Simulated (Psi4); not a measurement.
# C3H8 (propane): M06-2X/def2-SVP

What is the energy change on altering one bond length of C3H8 (propane) at M06-2X/def2-SVP? The job is set up through a QCSchema input.

The results are computed with Psi4 1.11.

2 further runs of the same task are left out: 2 set aside as unsound or not needed.

**The experiment to reproduce.**

From NIST CCCBDB, for the gas: dipole moment 0.08 D.

How close the calculation comes is told below.

### 1 Starting point

The species is C3H8 (11 atoms), meant as a singlet with charge 0. As SMILES, `CCC`. The shape is that of a PBE0-D4/def2-TZVP optimisation.

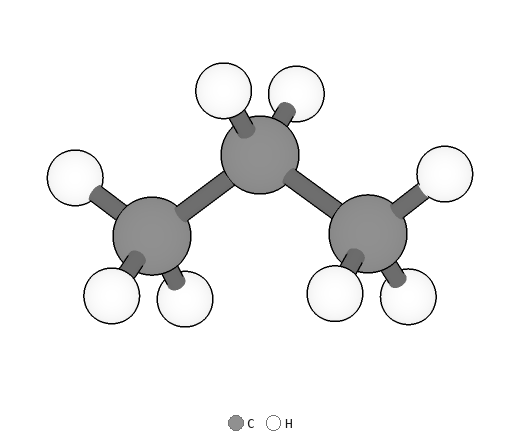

The structure, seen from a chosen angle (carbon grey, hydrogen white).

### 2 Energy and forces at M06-2X/def2-SVP

c3h8.json

```json
{
  "schema_name": "qcschema_input",
  "schema_version": 1,
  "molecule": {
    "schema_name": "qcschema_molecule",
    "schema_version": 2,
    "symbols": ["C", "C", "C", "H", "H", "H", "H", "H", "H", "H", "H"],
    "geometry": [-1.573197, 1.36872863, -1.24438465, -0.23432604, 0.34978831, 1.08205718, 1.74667386, -1.62781008, 0.44314078, -2.5329889, -0.1462648, -2.27201772, -0.23111351, 2.24688436, -2.54848465, -2.98897981, 2.78772398, -0.74984333, 0.65573497, 1.91259181, 2.10647771, -1.62705419, -0.46241598, 2.37992108, 2.68908028, -2.339103, 2.1369023, 3.19873941, -0.84810908, -0.80445641, 0.89761991, -3.24220311, -0.52950126],
    "molecular_charge": 0,
    "molecular_multiplicity": 1,
    "fix_symmetry": "c1"
  },
  "driver": "gradient",
  "model": {
    "method": "m06-2x",
    "basis": "def2-SVP"
  },
  "keywords": {
    "reference": "rks",
    "puream": true,
    "e_convergence": 1e-09,
    "d_convergence": 1e-08,
    "scf_type": "pk",
    "dft_radial_points": 99,
    "dft_spherical_points": 590,
    "scf_properties": ["MULLIKEN_CHARGES", "QUADRUPOLE", "DIPOLE"]
  }
}
```

On the command line:

```sh
$ psi4 --qcschema c3h8.json -n 1 --memory 1600MB
```

stdout:

```text
[...]
  Running in c1 symmetry.
[...]
  Nuclear repulsion =   82.789000606146487
[...]
  Multiplicity = 1
[...]
  Nalpha       = 13
  Nbeta        = 13
[...]
    Number of basis functions: 82
[...]
   @RKS iter   1:  -118.72733804857950   -2.26592e-01   8.07847e-03 DIIS/ADIIS
[...]
   @RKS iter   9:  -118.97322747433931   -5.45981e-11   8.00366e-09 DIIS
[...]
    Orbital Energies [Eh]
    ---------------------
    Doubly Occupied:
       1A    -10.541710     2A    -10.536046     3A    -10.536021
       4A     -0.870059     5A     -0.760347     6A     -0.656697
       7A     -0.525427     8A     -0.503486     9A     -0.461307
      10A     -0.440968    11A     -0.395697    12A     -0.393938
      13A     -0.383011
[...]
  @RKS Final Energy:  -118.97322747433931
   => Energetics <=
    Nuclear Repulsion Energy =             82.7890006061464874
    One-Electron Energy =                -321.9631218755849886
    Two-Electron Energy =                 129.4512668124225456
    DFT Exchange-Correlation Energy =      -9.2503730173233514
    Empirical Dispersion Energy =           0.0000000000000000
    VV10 Nonlocal Energy =                  0.0000000000000000
    Total Energy =                       -118.9732274743393106
[...]
 Multipole Moments:
 ------------------------------------------------------------------------------------
     Multipole            Electronic (a.u.)      Nuclear  (a.u.)        Total (a.u.)
 ------------------------------------------------------------------------------------
 L = 1.  Multiply by 2.5417464519 to convert [e a0] to [Debye]
 Dipole X            :         -0.0948897            0.0905075           -0.0043822
 Dipole Y            :          0.1413975           -0.1348804            0.0065171
 Dipole Z            :          0.4374909           -0.4174067            0.0200841
 Magnitude           :                                                    0.0215650
 L = 2.  Multiply by 1.3450342976 to convert [e a0^2] to [Debye ang]
 Quadrupole XX       :        -86.3591683           70.2306700          -16.1284984
 Quadrupole XY       :         49.0827868          -48.8540549            0.2287318
[...]
  Mulliken Charges: (a.u.)
   Center  Symbol    Alpha    Beta     Spin     Total
       1     C     3.04345  3.04345  0.00000 -0.08690
       2     C     3.06161  3.06161  0.00000 -0.12323
       3     C     3.04348  3.04348  0.00000 -0.08697
       4     H     0.48208  0.48208  0.00000  0.03584
       5     H     0.48208  0.48208  0.00000  0.03584
       6     H     0.47975  0.47975  0.00000  0.04049
       7     H     0.48182  0.48182  0.00000  0.03636
       8     H     0.48182  0.48182  0.00000  0.03635
       9     H     0.47974  0.47974  0.00000  0.04051
      10     H     0.48208  0.48208  0.00000  0.03584
      11     H     0.48208  0.48208  0.00000  0.03585
[...]
  -Total Gradient:
     Atom            X                  Y                   Z
    ------   -----------------  -----------------  -----------------
       1       -0.000396662581     0.000166217364    -0.001283728569
       2       -0.000363629713     0.000522206173     0.001571635996
       3        0.000796252418    -0.000820579795    -0.000679063394
       4        0.002092340940     0.003505976789     0.002216965449
       5       -0.003096689517    -0.001904383738     0.002815588576
       6        0.003098626885    -0.003090741143    -0.001006242113
       7       -0.001821628728    -0.003261392549    -0.002191998155
       8        0.002911470851     0.001658543405    -0.002770162699
       9       -0.002074849289     0.001577700610    -0.003618012791
      10       -0.003158809184    -0.001860984478     0.002787649135
      11        0.002013612426     0.003507354251     0.002157162172
[...]
```

Run time: 83 s. Hardware: 1 thread of Intel Xeon at 2.70GHz, shared host; peak memory 0.99 GiB.

### 3 The distorted shape, same level

job.json

```json
{
 "schema_name": "qcschema_input",
 "schema_version": 1,
 "molecule": {
  "schema_name": "qcschema_molecule",
  "schema_version": 2,
  "symbols": ["C", "C", "C", "H", "H", "H", "H", "H", "H", "H", "H"],
  "geometry": [-0.44052917, 0.23349078, -1.64003283, 0.89834178, -0.78544955, 0.686409, 2.87934168, -2.76304794, 0.0474926, -1.40032107, -1.28150265, -2.6676659, 0.90155432, 1.11164651, -2.94413283, -2.98897981, 2.78772398, -0.74984333, 1.78840279, 0.77735396, 1.71082953, -0.49438637, -1.59765383, 1.9842729, 3.8217481, -3.47434085, 1.74125412, 4.33140724, -1.98334694, -1.20010459, 2.03028773, -4.37744096, -0.92514944],
  "molecular_charge": 0,
  "molecular_multiplicity": 1,
  "fix_symmetry": "c1"
 },
 "driver": "gradient",
 "model": {
  "method": "m06-2x",
  "basis": "def2-SVP"
 },
 "keywords": {
  "puream": true,
  "e_convergence": 1e-09,
  "d_convergence": 1e-08,
  "scf_type": "pk",
  "dft_radial_points": 99,
  "dft_spherical_points": 590,
  "scf_properties": ["QUADRUPOLE", "MULLIKEN_CHARGES", "LOWDIN_CHARGES"]
 }
}
```

On the command line:

```sh
$ psi4 --qcschema job.json -n 1 --memory 1600MB
```

stdout, cut to the lines that bear on the results:

```text
[...]
  Running in c1 symmetry.
[...]
  Nuclear repulsion =   80.637673638941578
[...]
  Multiplicity = 1
[...]
  Nalpha       = 13
  Nbeta        = 13
[...]
    Number of basis functions: 82
[...]
   @RKS iter   1:  -118.50774303641417   -2.73203e-01   8.77334e-03 ADIIS/DIIS
[...]
   @RKS iter  11:  -118.84462544440794   -1.43245e-11   6.02046e-09 DIIS
[...]
    Orbital Energies [Eh]
    ---------------------
    Doubly Occupied:
       1A    -10.596677     2A    -10.554243     3A    -10.549736
       4A     -0.879551     5A     -0.757227     6A     -0.661781
       7A     -0.537983     8A     -0.493651     9A     -0.456056
      10A     -0.455598    11A     -0.408342    12A     -0.394094
      13A     -0.314992
[...]
  @RKS Final Energy:  -118.84462544440794
   => Energetics <=
    Nuclear Repulsion Energy =             80.6376736389415782
    One-Electron Energy =                -317.3596795952446428
    Two-Electron Energy =                 127.0488395369217614
    DFT Exchange-Correlation Energy =      -9.1714590250266319
    Empirical Dispersion Energy =           0.0000000000000000
    VV10 Nonlocal Energy =                  0.0000000000000000
    Total Energy =                       -118.8446254444079386
[...]
 Multipole Moments:
[...]
  -Total Gradient:
     Atom            X                  Y                   Z
    ------   -----------------  -----------------  -----------------
       1        0.025935609141    -0.027033872442    -0.017440001305
       2        0.011970369090    -0.012071528691    -0.004809037829
       3        0.000576024430     0.000206608240     0.006421377592
       4        0.012846470187    -0.003802639643    -0.000665194175
       5        0.004315634260    -0.012686108469     0.000333834675
       6       -0.053407164066     0.053635319814     0.019557594928
       7       -0.001764843569    -0.002623177466    -0.001571597429
       8        0.002352469363     0.001654382541    -0.002075857906
       9       -0.000891331092     0.000367840949    -0.004250656874
      10       -0.003514089817    -0.001465428186     0.002558354333
      11        0.001578211148     0.003820395123     0.001937404252
[...]
```

It took 93 s on 1 thread of Intel Xeon at 2.70GHz, shared host; peak memory 0.99 GiB.

### 4 What came out

Level: M06-2X/def2-SVP.

```
                                                         quantity          value
                                        first shape: total energy  -118.97323 Eh
                                       first shape: dipole moment         0.05 D
                                         first shape: HOMO energy      -10.42 eV
                                         first shape: LUMO energy        2.71 eV
                                       first shape: HOMO–LUMO gap       13.13 eV
                            first shape: largest force on an atom     0.239 eV/Å
                                    distorted shape: total energy  -118.84463 Eh
                                   distorted shape: dipole moment         1.32 D
                                     distorted shape: HOMO energy       -8.57 eV
                                     distorted shape: LUMO energy       -0.44 eV
                                   distorted shape: HOMO–LUMO gap        8.14 eV
                        distorted shape: largest force on an atom     4.020 eV/Å
energy change with the C1–H6 bond stretched from 1.093 to 1.967 Å       3.499 eV
```

With the C1–H6 bond stretched from 1.093 to 1.967 Å the energy rises by 3.50 eV (81 kcal/mol). The first shape isn't relaxed at this level, so the change isn't measured from a minimum. A restricted reference can't describe the breaking bond well at this length. The measured dipole moment is 0.08 D (NIST CCCBDB); the computed value is 0.03 D (31 %) too low.
